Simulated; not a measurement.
## Geometry relaxation of YSn₂Os₂ (part 1 of 2)

YSn₂Os₂ (I4/mmm, 5 atoms in the cell), computed with DFT PBEsol, scalar-relativistic, plane waves, PAW, no spin polarisation.

The structure was made by swapping elements on the sites of another compound; it need not be a known phase. It belongs to a series of runs on one base structure; here: Si -> Sn on all its sites, cell and atoms relaxed.

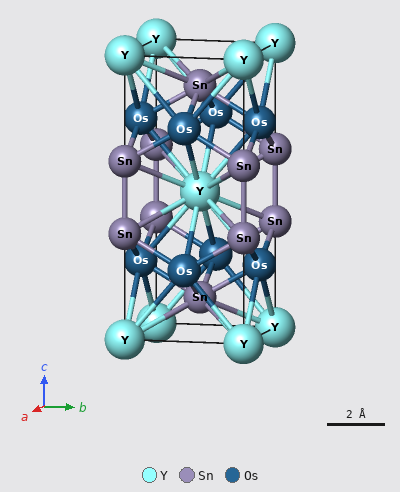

Figure 1. The starting structure (ball-and-stick view of the cell 2 times as large as that of the calculation, set on its symmetry axes, seen slightly off an axis). An atom can appear more than once, as a periodic image.

### The input
```yaml
crystal:
  lattice:
    - [-2.1747844422, 2.1747844422, 5.0788886872]
    - [2.1747844422, -2.1747844422, 5.0788886872]
    - [2.1747844422, 2.1747844422, -5.0788886872]
  atoms:
    - { symbol: "Y", position: [0.0, 0.0, 0.0] }
    - { symbol: Sn, position: [0.3726912548, 0.3726912548, 0.0] }
    - { symbol: Sn, position: [0.6273087452, 0.6273087452, 0.0] }
    - { symbol: Os, position: [0.75, 0.25, 0.5] }
    - { symbol: Os, position: [0.25, 0.75, 0.5] }
basis:
  ecutwfc: 420
kpoints:
  mp_grid: { grid: [6, 6, 6] }
hamiltonian:
  xc: pbesol
scf:
  occupations: { method: gaussian, width: 0.1 }
output:
  forces: true
  stress: true
  eigenvalues: true
relax:
  adjacent_minimum: "off"
  f_tol: 0.05
  max_steps: 60
  cell: { stress_tol: 0.5 }
```

Run on 1 thread of Arm Neoverse V2, 24 GiB of memory available, shared host.

Launch command:
```bash
dft run input.yaml --threads 1 --pin off --max-ram 2560MiB --backend cpu --events-out ev --progress --plain --runs-dir out
```

### Log
```
Engine: dft, aarch64-unknown-linux-gnu
Pseudopotentials: kind: paw
Pseudopotential: Y, paw, valence charge 11, recommended cutoff 420 eV (normal), Y.paw
Pseudopotential: Sn, paw, valence charge 14, recommended cutoff 420 eV (normal), Sn.paw
Pseudopotential: Os, paw, valence charge 16, recommended cutoff 420 eV (normal), Os.paw
Functional definition: PBEsol
  exchange = pbesol_x
  correlation = pbesol_c
Crystal: 5 atoms, lattice volume = 96.086 Å³
Basis set: ecut = 420 eV, 1881 PW (Γ), exchange–correlation on 80×80×80 points (8 copies of the dense FFT grid, shifted against one another)
Bands: 43, of which v1, the nominal top of the filled ones, is band 36 counted from 1 (35 counted from 0)
Symmetry: 16 space group operations
Space group: I4/mmm (ITA 139), of the structure as read, at distance tolerance 4.6e-5 Å
k-points: 30 of 216
Non-local potential: Y, projectors of the file, l = 0: 3, l = 1: 2, l = 2: 2, l = 3: 1
Non-local potential: Sn, projectors of the file, l = 0: 2, l = 1: 2, l = 2: 2, l = 3: 2
Non-local potential: Os, projectors of the file, l = 0: 3, l = 1: 2, l = 2: 2, l = 3: 1
PAW form: soft (Blöchl's): semilocal exchange-correlation on the pseudo side does not see the compensation charge
PAW frozen core: Y, regenerated for the run's functional, and the local potential with it (the file was generated under x = pbe(κ = 0.804, μ = 0.2195149727645171), c = pbe(β = 0.06672455060314922))
PAW frozen core: Sn, regenerated for the run's functional, and the local potential with it (the file was generated under x = pbe(κ = 0.804, μ = 0.2195149727645171), c = pbe(β = 0.06672455060314922))
PAW frozen core: Os, regenerated for the run's functional, and the local potential with it (the file was generated under x = pbe(κ = 0.804, μ = 0.2195149727645171), c = pbe(β = 0.06672455060314922))
PAW one-centre angular grid: Y, 590 points (default); XC on 64 Gauss nodes
PAW one-centre angular grid: Sn, 590 points (default); XC on 64 Gauss nodes
PAW one-centre angular grid: Os, 590 points (default); XC on 64 Gauss nodes
Initial density: superposition of atomic densities (neutral atoms: chi_scale 0, normalization atom), corrected by the library's trained network
Initial wavefunctions: pseudopotential atomic-orbital guess
Functional: x = pbesol(κ = 0.804, μ = 0.12345679012345678), c = pbesol(β = 0.046)
SCF iter   1: F=—  HF=-38195.829105 eV  |F-HF|=—  |Δ(HF+E_count)|=         —  Δρ=5.37e-3  dr2=2.41e-2  ethr=1.77e-3  ⟨swp⟩=6.5  Hψ=5008  notcnv=0
preconditioner: auto → Resta (q_TF=auto, 2.594 Å⁻¹)  ε∞=4.4  [insulator: Δε(μ)=0.133 eV  Ē_g=14.968 eV  σ=0.100 eV  W_gap=0.65  n_scr=32 (ndim 8)  ℏωp=27.6 eV  f_vac=0.000  D(μ)=1.61/eV (n_scr^D=10)  ε∞_Penn≈4.4]
SCF iter   2: F=—  HF=-38195.823996 eV  |F-HF|=—  |Δ(HF+E_count)|=   5.11e-3  Δρ=2.35e-3  dr2=4.71e-3  ethr=3.39e-5  ⟨swp⟩=2.7  Hψ=2187  notcnv=0
SCF iter   3: F=—  HF=-38195.823151 eV  |F-HF|=—  |Δ(HF+E_count)|=   8.45e-4  Δρ=4.38e-4  dr2=1.65e-4  ethr=6.63e-6  ⟨swp⟩=2.9  Hψ=2192  notcnv=0
SCF iter   4: F=—  HF=-38195.823139 eV  |F-HF|=—  |Δ(HF+E_count)|=   1.18e-5  Δρ=7.96e-5  dr2=7.40e-6  ethr=2.32e-7  ⟨swp⟩=1.9  Hψ=1370  notcnv=0
SCF iter   5: F=—  HF=-38195.823138 eV  |F-HF|=—  |Δ(HF+E_count)|=   1.21e-6  Δρ=1.91e-5  dr2=3.30e-7  ethr=1.04e-8  ⟨swp⟩=2.5  Hψ=1849  notcnv=0
SCF iter   6: F=-38195.823138 eV  HF=-38195.823138 eV  |F-HF|=1.58e-8  |Δ(HF+E_count)|=   1.08e-8  Δρ=4.10e-6  dr2=1.89e-8  ethr=1.41e-10  ⟨swp⟩=9.0  Hψ=5134  notcnv=0
SCF 1 converged in 6 iterations: F = -38195.823138 eV  dr2 = 1.89e-8
  greatest PAW one-centre occupation: 1.000 electrons in one spin orbital (limit 2), on the Os atom at site 4 (counted from 0), in its partial waves of l = 0
relax step   1: F+E_penalty+E_count = -38195.82313784 eV  Δ(F+E_penalty+E_count) = +0.000e0 eV  max|allowed force component| = 4.540e-1 eV/Å  Δτ_max = 0.0000 Å  P = +15.552 GPa  Ω = 96.086 Å³  (6 SCF iters, dr2 threshold 1.00e-7 eV, accepted)
Crystal: 5 atoms, lattice volume = 108.558 Å³
Basis set: ecut = 420 eV, 2137 PW (Γ), exchange–correlation on 80×80×80 points (8 copies of the dense FFT grid, shifted against one another)
Initial density: handed on by an earlier stage of this run
Initial wavefunctions: those handed on with the density
iter 1 solved again at ethr=9.30e-5 eV; its pass at ethr=3.10e-3 eV (dr2=6.61e-2 eV) is discarded
SCF iter   1: F=—  HF=-38196.175980 eV  |F-HF|=—  |Δ(HF+E_count)|=         —  Δρ=5.45e-3  dr2=6.69e-2  ethr=9.30e-5  ⟨swp⟩=1.2  Hψ=6886  notcnv=0
preconditioner: auto → Resta (q_TF=auto, 2.542 Å⁻¹)  ε∞=4.2  [insulator: Δε(μ)=0.099 eV  Ē_g=14.554 eV  σ=0.100 eV  W_gap=0.51  n_scr=32 (ndim 8)  ℏωp=25.9 eV  f_vac=0.000  D(μ)=2.28/eV (n_scr^D=10)  ε∞_Penn≈4.2]
SCF iter   2: F=—  HF=-38196.164203 eV  |F-HF|=—  |Δ(HF+E_count)|=   1.18e-2  Δρ=2.96e-3  dr2=1.75e-2  ethr=9.30e-5  ⟨swp⟩=1.2  Hψ=1323  notcnv=0
SCF iter   3: F=—  HF=-38196.160187 eV  |F-HF|=—  |Δ(HF+E_count)|=   4.02e-3  Δρ=4.13e-4  dr2=1.61e-4  ethr=2.46e-5  ⟨swp⟩=2.0  Hψ=1644  notcnv=0
SCF iter   4: F=—  HF=-38196.160203 eV  |F-HF|=—  |Δ(HF+E_count)|=   1.54e-5  Δρ=1.16e-4  dr2=1.69e-5  ethr=2.27e-7  ⟨swp⟩=2.3  Hψ=2017  notcnv=0
SCF iter   5: F=—  HF=-38196.160201 eV  |F-HF|=—  |Δ(HF+E_count)|=   1.53e-6  Δρ=2.41e-5  dr2=8.10e-7  ethr=2.38e-8  ⟨swp⟩=2.0  Hψ=2013  notcnv=0
SCF iter   6: F=-38196.160201 eV  HF=-38196.160201 eV  |F-HF|=2.03e-8  |Δ(HF+E_count)|=   2.48e-7  Δρ=6.90e-6  dr2=5.96e-8  ethr=7.04e-10  ⟨swp⟩=7.3  Hψ=4997  notcnv=0
SCF 2 converged in 6 iterations: F = -38196.160201 eV  dr2 = 5.96e-8
relax step   2: F+E_penalty+E_count = -38196.16020071 eV  Δ(F+E_penalty+E_count) = -3.371e-1 eV  max|allowed force component| = 4.149e-1 eV/Å  Δτ_max = 0.0094 Å  P = -4.717 GPa  Ω = 108.558 Å³  energy of the carried Pulay correction = -7.713e-3 eV  (6 SCF iters, dr2 threshold 5.00e-7 eV, accepted)
Crystal: 5 atoms, lattice volume = 105.506 Å³
Basis set: ecut = 420 eV, 2097 PW (Γ), exchange–correlation on 80×80×80 points (8 copies of the dense FFT grid, shifted against one another)
iter 1 solved again at ethr=7.13e-6 eV; its pass at ethr=3.10e-3 eV (dr2=5.06e-3 eV) is discarded
SCF iter   1: F=—  HF=-38196.220298 eV  |F-HF|=—  |Δ(HF+E_count)|=         —  Δρ=1.55e-3  dr2=5.15e-3  ethr=7.13e-6  ⟨swp⟩=1.3  Hψ=6655  notcnv=0
preconditioner: auto → Resta (q_TF=auto, 2.554 Å⁻¹)  ε∞=4.3  [insulator: Δε(μ)=0.105 eV  Ē_g=14.551 eV  σ=0.100 eV  W_gap=0.54  n_scr=32 (ndim 8)  ℏωp=26.3 eV  f_vac=0.000  D(μ)=2.58/eV (n_scr^D=14)  ε∞_Penn≈4.3]
SCF iter   2: F=—  HF=-38196.219554 eV  |F-HF|=—  |Δ(HF+E_count)|=   7.44e-4  Δρ=7.94e-4  dr2=1.23e-3  ethr=7.13e-6  ⟨swp⟩=1.2  Hψ=1300  notcnv=0
SCF iter   3: F=—  HF=-38196.219314 eV  |F-HF|=—  |Δ(HF+E_count)|=   2.40e-4  Δρ=1.23e-4  dr2=1.53e-5  ethr=1.74e-6  ⟨swp⟩=2.0  Hψ=1538  notcnv=0
SCF iter   4: F=—  HF=-38196.219309 eV  |F-HF|=—  |Δ(HF+E_count)|=   4.40e-6  Δρ=2.66e-5  dr2=1.02e-6  ethr=2.16e-8  ⟨swp⟩=2.4  Hψ=2085  notcnv=0
iter 5 did not close the SCF: its close was put off for the readings that it lacked (scf_convergence_deferred on its scf_iter line)
SCF iter   5: F=-38196.219309 eV  HF=-38196.219309 eV  |F-HF|=5.00e-8  |Δ(HF+E_count)|=   1.77e-7  Δρ=7.31e-6  dr2=6.81e-8  ethr=1.43e-9  ⟨swp⟩=2.0  Hψ=1963  notcnv=0
SCF iter   6: F=-38196.219309 eV  HF=-38196.219309 eV  |F-HF|=4.22e-10  |Δ(HF+E_count)|=   2.05e-8  Δρ=1.56e-6  dr2=2.64e-9  ethr=9.59e-11  ⟨swp⟩=2.6  Hψ=4248  notcnv=0
SCF 3 converged in 6 iterations: F = -38196.219309 eV  dr2 = 2.64e-9
relax step   3: F+E_penalty+E_count = -38196.21930905 eV  Δ(F+E_penalty+E_count) = -5.911e-2 eV  max|allowed force component| = 4.174e-2 eV/Å  Δτ_max = 0.0013 Å  P = -0.683 GPa  Ω = 105.506 Å³  energy of the carried Pulay correction = -5.913e-3 eV  (6 SCF iters, dr2 threshold 5.00e-7 eV, accepted)
Crystal: 5 atoms, lattice volume = 104.838 Å³
Basis set: ecut = 420 eV, 2081 PW (Γ), exchange–correlation on 80×80×80 points (8 copies of the dense FFT grid, shifted against one another)
iter 1 solved again at ethr=3.91e-6 eV; its pass at ethr=3.10e-3 eV (dr2=2.78e-3 eV) is discarded
SCF iter   1: F=—  HF=-38196.222176 eV  |F-HF|=—  |Δ(HF+E_count)|=         —  Δρ=1.02e-3  dr2=2.75e-3  ethr=3.91e-6  ⟨swp⟩=2.0  Hψ=5892  notcnv=0
preconditioner: auto → Resta (q_TF=auto, 2.557 Å⁻¹)  ε∞=4.3  [insulator: Δε(μ)=0.097 eV  Ē_g=14.592 eV  σ=0.100 eV  W_gap=0.51  n_scr=32 (ndim 8)  ℏωp=26.4 eV  f_vac=0.000  D(μ)=2.94/eV (n_scr^D=14)  ε∞_Penn≈4.3]
SCF iter   2: F=—  HF=-38196.221866 eV  |F-HF|=—  |Δ(HF+E_count)|=   3.10e-4  Δρ=4.25e-4  dr2=4.58e-4  ethr=3.87e-6  ⟨swp⟩=1.1  Hψ=1295  notcnv=0
SCF iter   3: F=—  HF=-38196.221793 eV  |F-HF|=—  |Δ(HF+E_count)|=   7.34e-5  Δρ=8.90e-5  dr2=1.29e-5  ethr=6.45e-7  ⟨swp⟩=1.4  Hψ=1327  notcnv=0
SCF iter   4: F=—  HF=-38196.221790 eV  |F-HF|=—  |Δ(HF+E_count)|=   2.59e-6  Δρ=2.35e-5  dr2=6.79e-7  ethr=1.82e-8  ⟨swp⟩=2.0  Hψ=1608  notcnv=0
iter 5 did not close the SCF: its close was put off for the readings that it lacked (scf_convergence_deferred on its scf_iter line)
SCF iter   5: F=-38196.221790 eV  HF=-38196.221790 eV  |F-HF|=3.15e-8  |Δ(HF+E_count)|=   1.53e-7  Δρ=5.72e-6  dr2=5.54e-8  ethr=9.56e-10  ⟨swp⟩=2.0  Hψ=2072  notcnv=0
SCF iter   6: F=-38196.221790 eV  HF=-38196.221790 eV  |F-HF|=1.06e-9  |Δ(HF+E_count)|=   6.06e-9  Δρ=1.45e-6  dr2=2.38e-9  ethr=7.80e-11  ⟨swp⟩=2.6  Hψ=3776  notcnv=0
SCF 4 converged in 6 iterations: F = -38196.221790 eV  dr2 = 2.38e-9
relax step   4: F+E_penalty+E_count = -38196.22178990 eV  Δ(F+E_penalty+E_count) = -2.481e-3 eV  max|allowed force component| = 2.335e-2 eV/Å  Δτ_max = 0.0061 Å  P = +0.084 GPa  Ω = 104.838 Å³  energy of the carried Pulay correction = -5.512e-3 eV  (6 SCF iters, dr2 threshold 5.00e-7 eV, accepted)
Basis set: ecut = 420 eV, 2081 PW (Γ), exchange–correlation on 90×90×90 points (8 copies of the dense FFT grid, shifted against one another)
Initial wavefunctions: pseudopotential atomic-orbital guess (no wavefunctions were taken with the density)
iter 1 solved again at ethr=6.63e-8 eV; its pass at ethr=3.10e-3 eV (dr2=4.70e-5 eV) is discarded
SCF iter   1: F=—  HF=-38196.226716 eV  |F-HF|=—  |Δ(HF+E_count)|=         —  Δρ=4.18e-4  dr2=6.11e-6  ethr=6.63e-8  ⟨swp⟩=3.8  Hψ=8484  notcnv=0
preconditioner: auto → Kerker (q_TF=auto, 2.557 Å⁻¹)  [metal: Δε(μ)=0.095 eV  Ē_g=14.599 eV  σ=0.100 eV  W_gap=0.50  n_scr=32 (ndim 8)  ℏωp=26.4 eV  f_vac=0.000  D(μ)=2.79/eV (n_scr^D=14)]
SCF iter   2: F=—  HF=-38196.226886 eV  |F-HF|=—  |Δ(HF+E_count)|=   1.71e-4  Δρ=2.12e-4  dr2=1.69e-6  ethr=8.61e-9  ⟨swp⟩=2.1  Hψ=1806  notcnv=0
preconditioner: auto → Resta (q_TF=auto, 2.557 Å⁻¹)  ε∞=4.3  [insulator: Δε(μ)=0.096 eV  Ē_g=14.599 eV  σ=0.100 eV  W_gap=0.50  n_scr=32 (ndim 8)  ℏωp=26.4 eV  f_vac=0.000  D(μ)=2.80/eV (n_scr^D=14)  ε∞_Penn≈4.3]
SCF iter   3: F=—  HF=-38196.226914 eV  |F-HF|=—  |Δ(HF+E_count)|=   2.77e-5  Δρ=1.50e-5  dr2=6.33e-8  ethr=2.38e-9  ⟨swp⟩=2.6  Hψ=2176  notcnv=0
iter 4 did not close the SCF: its close was put off for the readings that it lacked (scf_convergence_deferred on its scf_iter line)
SCF iter   4: F=-38196.226914 eV  HF=-38196.226914 eV  |F-HF|=3.27e-10  |Δ(HF+E_count)|=   9.81e-8  Δρ=1.61e-6  dr2=1.41e-9  ethr=8.92e-11  ⟨swp⟩=2.2  Hψ=1622  notcnv=0
iter 5 did not close the SCF: its close was put off for the readings that it lacked (scf_convergence_deferred on its scf_iter line)
SCF iter   5: F=-38196.226914 eV  HF=-38196.226914 eV  |F-HF|=6.55e-11  |Δ(HF+E_count)|=  1.53e-10  Δρ=4.54e-7  dr2=6.51e-11  ethr=1.99e-12  ⟨swp⟩=2.1  Hψ=1610  notcnv=0
SCF iter   6: F=-38196.226914 eV  HF=-38196.226914 eV  |F-HF|=0.00e0  |Δ(HF+E_count)|=  6.55e-11  Δρ=4.12e-8  dr2=1.12e-12  ethr=1.00e-12  ⟨swp⟩=2.1  Hψ=3065  notcnv=0
SCF 5 converged in 6 iterations: F = -38196.226914 eV  dr2 = 1.12e-12
relax step   5: F+E_penalty+E_count = -38196.22691423 eV  Δ(F+E_penalty+E_count) = -5.124e-3 eV  max|allowed force component| = 2.062e-2 eV/Å  Δτ_max = 0.0000 Å  P = +0.069 GPa  Ω = 104.838 Å³  stress off target by 2.17e-1 GPa  SCF on the basis re-selected at this cell (its energy is not comparable with the rows above)  (6 SCF iters)
```

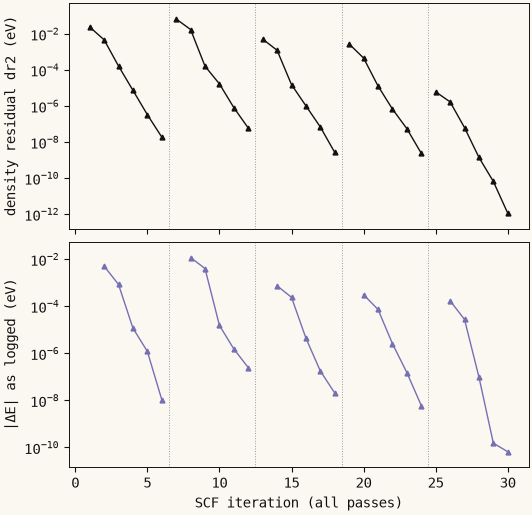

Figure 2. Convergence of the self-consistent field: density residual dr2 and size of the energy change against the SCF iteration. The dotted lines part the SCF passes of the relaxation: geometry steps, rejected trials and re-solves on a re-selected basis. The 5 passes take 6 iterations each, 30 in all.

Timing: the PBEsol cell relaxation behind this (5 atoms in its input) took 33 s (wall time) on one thread of Arm Neoverse V2. The machine was shared with other jobs. The program was a development build.
